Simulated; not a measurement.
# V_O-V_Sr (0) in a 54-atom cell of SrO (Fm-3m), part 2 of 2

Aim: the structure, spin and electronic states of V_O-V_Sr in SrO (Fm-3m) with charge 0. The model is a cell of 54 host atoms with 1 O and 1 Sr taken out.

Plane-wave PAW DFT, r2SCAN; relaxation and single points of a defect supercell.

So far: The starting structure; Relaxation, r2SCAN.

**2. Relaxation, r2SCAN (continued)**

Level of this step: plane-wave PAW DFT, r2SCAN; relaxation of all atoms of a defect supercell; PAW set soft_1.

Relaxation path:

```csv
step,energy less that of the first step (eV),largest force component (eV/Å)
1,0.0000,1.4503
2,-1.2036,0.6170
3,-1.4810,0.1417
4,-1.4861,0.0565
5,-1.4875,0.0118
```

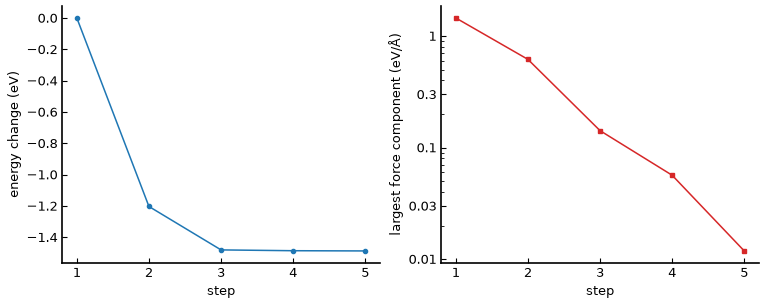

Energy and largest force along the relaxation.

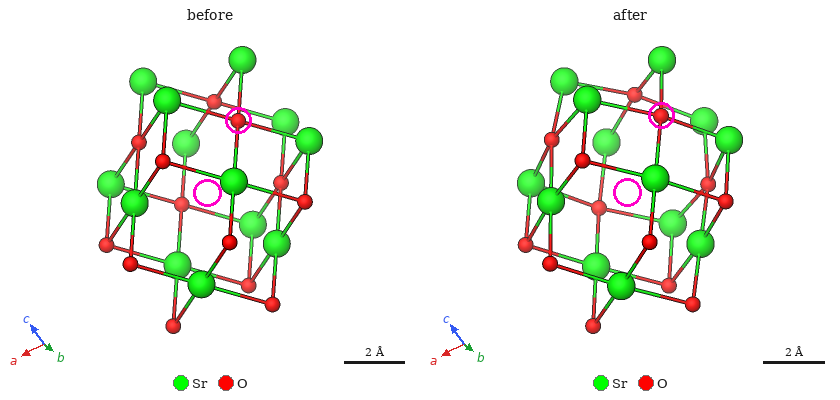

Before and after: the atoms that start within 5 Å of the centre. O35, which moves most, is ringed if it is among them. A ring with no atom in it marks the empty centre.

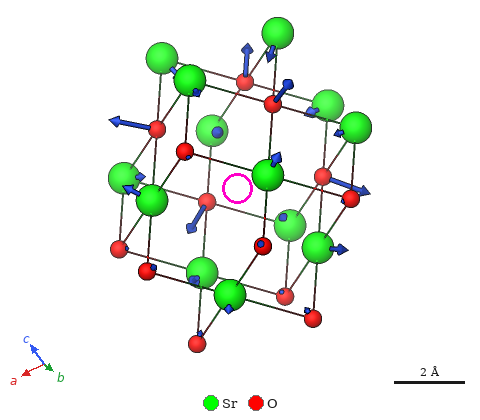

Displacements in the relaxation from the typed sites near the centre, exaggerated, the mean shift taken out; the longest in the cell stands for 0.23 Å. A ring marks the centre wherever it is empty.

The atoms that moved most (Å, from the sites as typed, ahead of the random displacement, the mean shift of all atoms taken out):

```csv
atom,dx,dy,dz,length
O35,0.225,0.000,0.021,0.226
O47,-0.001,0.224,0.021,0.225
O45,-0.224,0.000,0.020,0.225
O33,0.000,-0.224,0.021,0.225
O29,0.000,0.000,-0.212,0.212
Sr44,0.001,0.101,-0.023,0.103
Sr30,-0.001,-0.100,-0.024,0.103
Sr42,-0.100,0.000,-0.024,0.103
```

The largest force component ends at 0.0118 eV/Å, within the tolerance of 0.02 eV/Å. The energy fell by 1.49 eV, counted from the randomly displaced start.

Neighbours of the ideal centre at the end:

```csv
atom,distance (Å)
Sr42,2.958
Sr44,2.962
Sr30,2.962
Sr32,2.967
O45,3.077
O47,3.080
O33,3.081
O35,3.085
```

**3. Single point**

Defect states can disperse in a cell of this size, so the energy is taken again at a 2×2×2 shifted mesh, on the relaxed structure. This run also reports how far each state near the gap is spread, and the spin density at the nuclei.

The sampling is now a 2×2×2 shifted mesh.

The input, q0_M2.point/input.yaml:

```yaml
crystal:
  checkpoint: "../q0_M2.relax.run"
  host: checkpoint
basis:
  ecutwfc: 500
  xc_grid: 2
hamiltonian:
  xc: r2scan
  pseudopotentials: { kind: paw, paw: { folder: soft_1 } }
kpoints:
  mp_grid: { grid: [2, 2, 2], shift: [0.5, 0.5, 0.5] }
magnetization:
  spin_polarized: true
  initial_magnetization: 2
  spin_locking: { lock_magnetization: hard }
scf:
  occupations: { method: fermi_dirac, width: 0.01 }
  max_iter: 80
output:
  forces: true
  eigenvalues: true
  charged_corrections:
    epsilon: 3.86
    static_epsilon: 21.43
    defect_position: [0.583333, 0.583333, 0.416667]
  eigenstates: { localisation: true }
  populations: true
  efg: {}
  band_densities: [{ bands: [v1, v1] }, { bands: [c1, c1] }]
  write_density: true
  write_potential: true
  volumetric_format: npy
checkpoint:
  read: "../q0_M2.relax.run"
  write: "../q0_M2.point.run"
  compress: false
  write_wavefunctions: false
  write_every: 100000
```

Run with:

```sh
> dft run input.yaml --threads 4 --pin off --max-ram 15073MiB --backend cpu --events-out ev --progress --plain --runs-dir out
```

Numbers of over 12 decimals in the logs are rounded to 6 here.

The program printed:

```text
[...]
crystal.checkpoint: the structure is that of <dir>, a `relax` run, at its step 5: its result, under r2scan at a charge of 0 e; 52 atoms read, 0 with a starting moment; crystal.structure_sha256 for this input is
Sr: output.efg is read without spin–orbit coupling, which moves field gradients at and beside such atoms by some per cent and up to a factor of two; PAW files take it under magnetization.noncollinear and magnetization.spin_orbit
[...]
Crystal: 52 atoms, lattice volume = 927.516 Å³
Basis set: ecut = 500 eV, 23505 PW (Γ), exchange–correlation on 160×160×160 points (8 copies of the dense FFT grid, shifted against one another)
Bands: 261, of which v1, the nominal top of the filled ones, is band 208 counted from 1 (207 counted from 0)
Symmetry: 1 space group operations
[...]
k-points: 4 of 8 (time reversal used)
[...]
Stability of the state it starts from, as read at its close in the collinear treatment: not read, because the mixer in use, unlike msr1, does not test its closes by its own steps (another_mixer); its run was given moments
Starting moments: Σ|m| = 2 μB on 52 of 52 sites; this step starts from the density that it was given
[...]
SCF iter  15: F=-107298.332206 eV  HF=-107298.332206 eV  |F-HF|=5.54e-9  |Δ(HF+E_count)|=   2.39e-8  Δρ=6.56e-7 (↑6.02e-7 ↓6.56e-7)  dr2=9.20e-9  dr2_τ=1.89e-10  dr2_m=3.30e-10  M=2.000 μB ∫|m|=2.190 μB  ethr=2.40e-11  ⟨swp⟩=19.8  Hψ=18369  notcnv=0
SCF 1 converged in 15 iterations: F = -107298.332206 eV  dr2 = 9.20e-9
[...]
this state was not tested for a lower state beside it, because the mixer in use, unlike msr1, does not test its closes by its own steps (another_mixer; see scf.mixing.algorithm and scf.lower_state_search)
SCF converged after 15 iterations
Magnetization: 2.0000 μB (209.0000 up, 207.0000 down)
Absolute magnetization: 2.1872 μB (∫|ρ↑−ρ↓|, with the PAW one-centre terms)
[...]
Per-site moments (μB) at R_I (Å): [(-5.303281589806382e-5, 1.062516), (0.133956, 1.023094), (-4.1400702356962144e-5, 1.062731), [... 49 left out ...]
Free energy (F): -107298.332206 eV
[...]
Internal energy: -107298.329772 eV  (E = F + TS)
E sigma→0 (E₀):  -107298.330989 eV
Entropy (-TS):   -0.002434 eV (-0.047 meV/atom)
Fermi energy:    8.158309 (↑ 10.225409, ↓ 7.037795) eV
[...]
--- Forces (eV/Å), atoms counted from 1 ---
  atom   1  Sr     0.00859638     0.00274249    -0.00864763
  atom   2  O      0.00556477     0.00822978     0.02967351
  [... 22 atoms left out ...]
  atom  25  Sr    -0.02355992    -0.01956229    -0.00092294
  [... 4 atoms left out ...]
  atom  30  Sr     0.00521615     0.01775803     0.01706063
  [... 1 atom left out ...]
  atom  32  Sr    -0.01534434    -0.00256766     0.00038260
  atom  33  O     -0.01734882     0.01693119    -0.00884641
  [... 1 atom left out ...]
  atom  35  O     -0.02029154     0.01967603    -0.00105236
  [... 2 atoms left out ...]
  atom  38  Sr    -0.02241019     0.02302870    -0.00409191
  [... 3 atoms left out ...]
  atom  42  Sr     0.01598378     0.00059299     0.01505950
  [... 1 atom left out ...]
  atom  44  Sr    -0.00424472    -0.02045149     0.00553009
  atom  45  O      0.01947825    -0.01742791    -0.00885991
  [... 1 atom left out ...]
  atom  47  O      0.02132342    -0.01962197    -0.00246798
  [... 5 atoms left out ...]
  max |Σ_I F_I| component: 6.94e-3 eV/Å
--- PAW observables at the nuclei: V_zz in 10²¹ V/m², potentials from the cell's mean, atoms counted from 1 ---
  [... 48 lines on atoms farther from the defect left out ...]
  atom  25  Sr V_zz =    +1.954767   η = 0.9075   by run symmetry: allowed
            electrostatic potential = -5510.711680 V   contact ρ = 414135.504217 e/Å³   contact ρ_s (e/Å³): all electrons -0.106602, valence -0.100940
  [... 8 lines on atoms farther from the defect left out ...]
  atom  30  Sr V_zz =    +6.435388   η = 0.2046   by run symmetry: allowed
[...]
atom  32  Sr V_zz =    +6.432751   η = 0.1811   by run symmetry: allowed
[...]
atom  33  O  V_zz =    +4.285183   η = 0.0309   by run symmetry: allowed
[...]
atom  35  O  V_zz =    +4.343797   η = 0.0233   by run symmetry: allowed
[...]
atom  38  Sr V_zz =    +1.991874   η = 0.9956   by run symmetry: allowed
[...]
atom  42  Sr V_zz =    +6.428747   η = 0.1956   by run symmetry: allowed
[...]
atom  44  Sr V_zz =    +6.427393   η = 0.1960   by run symmetry: allowed
[...]
atom  45  O  V_zz =    +4.372039   η = 0.0259   by run symmetry: allowed
[...]
atom  47  O  V_zz =    +4.289620   η = 0.0322   by run symmetry: allowed
[...]
--- Band table (eV; the first three rows and the last of 8) ---
[...]
[... further k-points left out ...]
--- Löwdin populations: 52 sites ---
  site symbol       q [e]    m [muB]
     0     Sr      8.3324     0.0007
     1      O      7.3205     0.1415
  [... 22 atoms left out ...]
    24     Sr      8.3238    -0.0017
  [... 4 atoms left out ...]
    29     Sr      8.4000     0.1015
  [... 1 atom left out ...]
    31     Sr      8.4002     0.1017
    32      O      7.2855     0.1986
  [... 1 atom left out ...]
    34      O      7.2843     0.2008
  [... 2 atoms left out ...]
    37     Sr      8.3237    -0.0012
  [... 3 atoms left out ...]
    41     Sr      8.4000     0.1015
  [... 1 atom left out ...]
    43     Sr      8.4002     0.1016
    44      O      7.2837     0.2018
  [... 1 atom left out ...]
    46      O      7.2854     0.1989
  [... 5 atoms left out ...]
  spilling = 0.018710 (of n_electrons = 416.000000)
--- Band densities, each state counted as filled ---
  window                                       electrons  max residual (eV)  cut levels
  bands: [v1, v1]                    1.000000 + 1.000000             1.6e-6           0
  bands: [c1, c1]                    1.000000 + 1.000000             4.2e-4           0
```

Elapsed: 5.8 min, on 4 threads of Arm Neoverse V2, shared host; peak memory 6.2 GiB; 22 min of CPU time.

Under r2SCAN at a 2×2×2 shifted mesh the largest force component on this structure is 0.04 eV/Å.

From eigenstates.tsv, first k-point; energies on the run's zero. The participation number counts the atoms that a state is spread over, of 52; bands count from 0.

```csv
spin,band,energy (eV),occupation,participation,largest share on,share
down,201,6.848,1.00,18.6,O29,0.10
down,202,6.899,1.00,18.8,O29,0.10
down,203,6.902,1.00,16.5,O29,0.11
down,204,6.934,1.00,21.2,O29,0.09
down,205,6.942,1.00,16.2,O27,0.09
down,206,7.015,0.91,6.4,O29,0.36
down,207,7.102,0.00,8.3,O35,0.16
down,208,10.737,0.00,10.2,Sr48,0.14
down,209,11.425,0.00,45.1,Sr1,0.04
down,210,11.443,0.00,46.4,Sr1,0.03
down,211,11.457,0.00,43.9,Sr46,0.04
up,203,6.831,1.00,18.5,O29,0.10
up,204,6.845,1.00,17.5,O29,0.11
up,205,6.869,1.00,6.1,O29,0.39
up,206,6.928,1.00,22.9,O29,0.07
up,207,6.933,1.00,13.5,O27,0.09
up,208,9.202,1.00,7.7,Sr48,0.18
up,209,11.413,0.00,45.2,Sr48,0.04
up,210,11.428,0.00,41.9,Sr32,0.04
up,211,11.431,0.00,46.6,Sr51,0.03
up,212,11.862,0.00,39.8,Sr48,0.06
up,213,11.881,0.00,36.0,Sr48,0.09
```

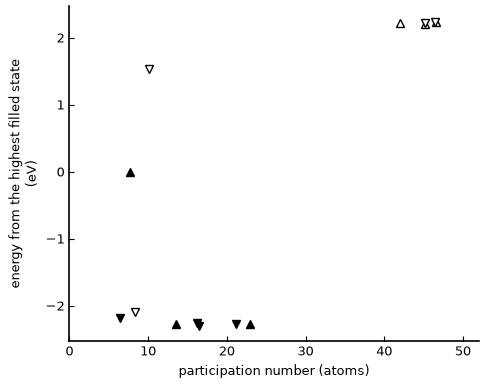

States next to the filling edge at the first k-point: energy against spread. Filled marks are occupied, open marks empty; triangles up and down are the spins.

Löwdin populations of the atoms near the centre, and their excess over far atoms of the same element, which can also hold differences between inequivalent host sites (the log counts sites from 0):

```csv
atom,distance from the centre (Å),electrons,excess
Sr42,2.96,8.400,0.069
Sr44,2.96,8.400,0.069
Sr30,2.96,8.400,0.069
Sr32,2.97,8.400,0.069
O45,3.08,7.284,-0.083
O47,3.08,7.285,-0.081
O33,3.08,7.286,-0.081
O35,3.08,7.284,-0.082
```

The largest moments in the atoms' spheres: O45 0.18, O35 0.18, O47 0.18, O33 0.18, O2 0.13, O43 0.03 μB.

Isotropic hyperfine couplings from the contact spin densities (Fermi contact term with core polarisation, no dipolar part), the largest:

```csv
atom,isotope,distance from the centre (Å),contact spin density (e/Å³),A (MHz)
Sr48,87Sr,3.92,2.34,-33.6
Sr32,87Sr,2.97,1.70,-24.5
Sr44,87Sr,2.96,1.70,-24.5
Sr42,87Sr,2.96,1.70,-24.4
Sr30,87Sr,2.96,1.70,-24.4
O45,17O,3.08,0.199,-8.9
O35,17O,3.08,0.198,-8.9
O47,17O,3.08,0.197,-8.8
O33,17O,3.08,0.197,-8.8
O2,17O,6.40,0.191,-8.6
```

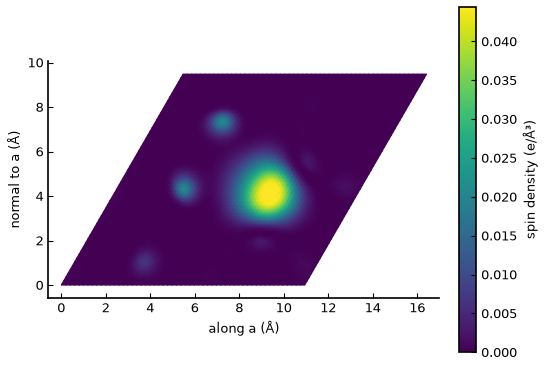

Spin density in the ac plane at fractional y = 0.583, through the centre.

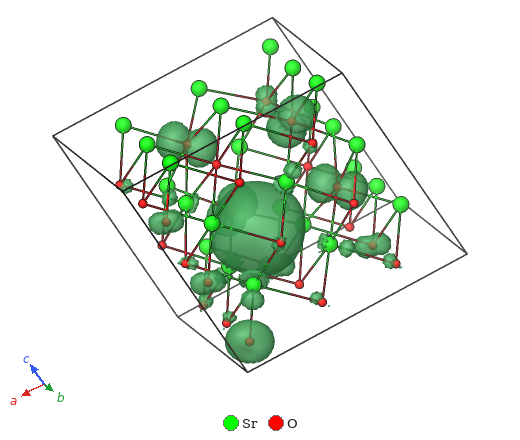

Surface of spin density = 0.014 e/Å³, which holds about 70 % of the integral of its size.

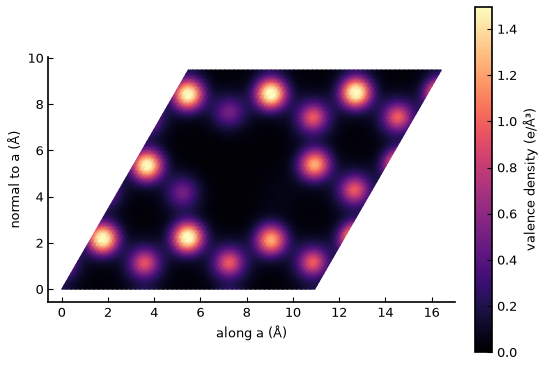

Valence density in the ac plane at fractional y = 0.583, through the centre. It is the smooth field of the valence electrons, not physical close to the nuclei.

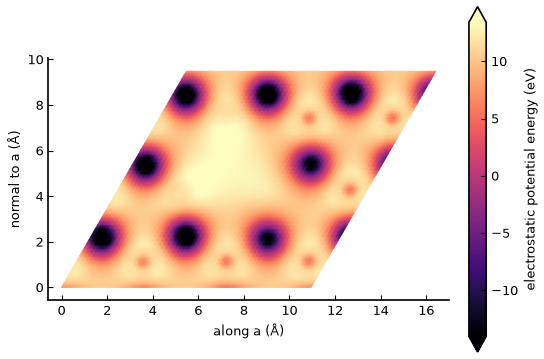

Electrostatic potential energy in the ac plane at fractional y = 0.583, through the centre. With pseudopotentials it is smooth inside the atoms' cores, unlike the true potential.

From the caveats of place-levels on the r2SCAN run of this state at a 2×2×2 shifted mesh, each cut to its opening words:

- charge 0 (2 μB): its alignment with the host at atomic sites is doubtful: the cell is too small to show whether the defect's potential has decayed: take a larger one
- charge 0 (2 μB): the far atoms show a dipole or second moment of the defect's charge, for which the correction takes or leaves out 7.117 eV: further moments aren't read, and [...]
- charge 0 (2 μB): its moments are held at its close (magnetization.spin_locking), by a field of 1.107 eV a Bohr magneton, and its energy and levels are of the state that this [...]
- charge 0 (2 μB): flagged: stability check not made

**4. Summary of results**

```json
{
 "charge": "0",
 "total moment": "2.00 μB, locked in the input",
 "energy over the lowest state of this charge, uncorrected": "2.13 eV",
 "energy gained in the first finished relaxation of this state as set up": "1.49 eV, from the randomly displaced start",
 "largest displacement from the ideal sites": "0.23 Å",
 "atoms nearest to the centre": "Sr 2.96, Sr 2.96, Sr 2.96, Sr 2.97, O 3.08, O 3.08, O 3.08, O 3.08 Å",
 "states at the filling edge": "filled in part",
 "largest moment in an atom's sphere": "0.18 μB on O45; 3 others come within a tenth of that"
}
```

At charge 0 the cell relaxes by 1.49 eV from its start (a figure that depends in part on that start) in its first finished relaxation; after the last one (r2SCAN) atoms stand up to 0.23 Å from the ideal sites. place-levels (r2SCAN) holds charge 0 at 0 μB (lowest) and 2 μB (2.13 eV over the lowest), and puts (+1/0) at 0.09 eV and (0/−1) at 2.31 eV above the valence top, with a gap of 3.80 eV. Another run of this charge, with another spin or start, lies 2.13 eV lower under r2SCAN at a 2×2×2 shifted mesh, so this is not the ground state. The energy fell by 1.488 eV from the randomly displaced start; against the sites as typed, O35 ends farthest off, by 0.23 Å, once the mean shift is taken out. Under r2SCAN at a 2×2×2 shifted mesh, some levels at the filling edge are filled in part, under a smearing of 0.01 eV. Limits: r2SCAN makes the gap too small and tends to spread out bound carriers.

[Logs are printed without paths, hosts, clocks, repeated set-up lines and the standing remarks that a program may print on its own settings, such as how far it seeks lower states.]

[Hosts, paths, dates, database ids (printed as entryN), source tags and the programs' standing remarks are cut or masked in the printed files.]

[A defect's name tells the site on which it was built; relaxed atoms can leave that site.]

[For some hosts the program warned that the k-mesh of the response run may be too coarse for force constants and the static dielectric constant; such warnings are not shown here.]
